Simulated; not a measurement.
# WGe+ (quartet): trial inputs and their diagnosis

2 inputs are run for WGe+ (quartet) as typed; the log has to tell whether the result can be used and what must change.

The runs use an electronic-structure code, Gaussian basis; the settings change from run to run.

15 further runs of the same task are left out: 3 for a known fault of the program, 4 that didn't finish, 8 set aside as unsound or not needed. Runs told in other sessions of the task aren't counted.

## 1. The geometry

The geometry is a PBE0/def2-TZVP stationary point (not a proven minimum) of the parent state, kept for this charge and spin. No spin-orbit coupling is included. Elements past krypton take def2 core potentials. The filled d shell of Ge may be among the frozen orbitals whatever the setting's name suggests.

2 atoms, charge 1, spin multiplicity 4.

Atoms are counted from 1 here; the program's logs count them from 0.

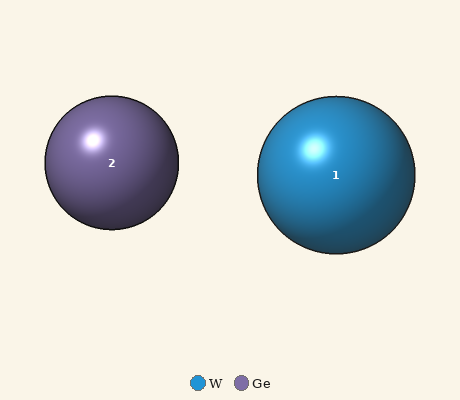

The geometry (tungsten blue, germanium purple); atoms are numbered from 1 in the order of the file.

## 2. Attempt 1

The input, in.yaml:

```yaml
crystal:
  periodic: [false, false, false]
  atoms:
    - {symbol: W, position_ang: [0.000000, 0.000000, 0.000000]}
    - {symbol: Ge, position_ang: [0.000000, 0.000000, 2.413000]}
basis:
  gaussian: {orbitals: def2-SVP}
total_charge: 1
magnetization: {spin_polarized: false, initial_magnetization: 3}
correlation: {method: fic_mrcisd_q, electrons: outside_noble_gas, active_space: {window: {electrons: 2, orbitals: 200}}}
scf: {lower_state_search: off}
```

Launch:

```
$ dft run in.yaml --threads 1 --pin off --events-out ev --progress --plain --max-ram 2393MiB
```

The program printed:

```text
Functional definition: HF
  name "HF"
  cite "Fock, Z. Phys. 61, 126 (1930) doi:10.1007/BF01340294"
  parent pbe
  exchange = exact_x
  correlation = 0
these checks for a lower state are left out or cut short: stability, starts, cluster_reference, orbital_swaps, neighbouring_geometries, increment
630 factors; integrals over basis functions are off by at most 4.4e-4 eV
mean field evaluation 1: about -58261.2205 eV, gradient 1.5e1 eV
mean field evaluation 2: about -58261.2859 eV, gradient 1.5e1 eV
mean field evaluation 4: about -58262.3832 eV, gradient 6.9e0 eV
mean field evaluation 8: about -58262.6952 eV, gradient 5.0e-1 eV
mean field evaluation 16: about -58262.7053 eV, gradient 2.4e-2 eV
mean field evaluation 32: about -58262.8870 eV, gradient 8.4e-6 eV
mean field -58262.88700009 eV, -2141.1216052501 hartree, gradient 2.7e-6 eV, S^2 3.750000; 0 other end points of the search recorded, 0 dependent functions left out
reference -58262.88700009 eV, -2141.1216052501 hartree; 24, 21 occupied and 40, 43 virtual orbitals, 630 factors
Error: 2 electrons in 200 orbitals form no window around the highest filled level of the reference
```

Wall time 1.5 s (1 thread of Intel Xeon Platinum 8259CL at 2.50GHz, shared host).

**Diagnosis.** The run stopped with an error. The active window can't be built from these electrons and orbitals. Cure: choose counts that fit the spin, the electrons and the basis.

## 3. Attempt 2

The input, in.yaml:

```yaml
crystal:
  periodic: [false, false, false]
  atoms:
    - {symbol: W, position_ang: [0.000000, 0.000000, 0.000000]}
    - {symbol: Ge, position_ang: [0.000000, 0.000000, 2.413000]}
basis:
  gaussian: {orbitals: def2-SVP}
total_charge: 1
magnetization: {spin_polarized: false, initial_magnetization: 3}
hamiltonian: {xc: {name: r2SCAN}}
correlation: {method: fic_mrcisd_q, electrons: outside_noble_gas}
output: {forces: true}
```

Same command.

The program printed:

```text
Error: this correlation method needs an active space: name one as the reference
```

Wall time 0.03 s (1 thread of Intel Xeon Platinum 8259CL at 2.50GHz, shared host).

What is wrong: The run was refused. This method needs an active space and has none. Fix: add an active_space block.

## 4. Summary

| attempt | level | ended | cause | time |
| --- | --- | --- | --- | --- |
| 1 | MRCISD+Q(2,200)/def2-SVP | stopped by an error | the active window can't be built from these electrons and orbitals | 1.5 s |
| 2 | 'fic_mrcisd_q'/def2-SVP | refused | this method needs an active space and has none | 0.03 s |

1 stopped by an error, 1 refused.
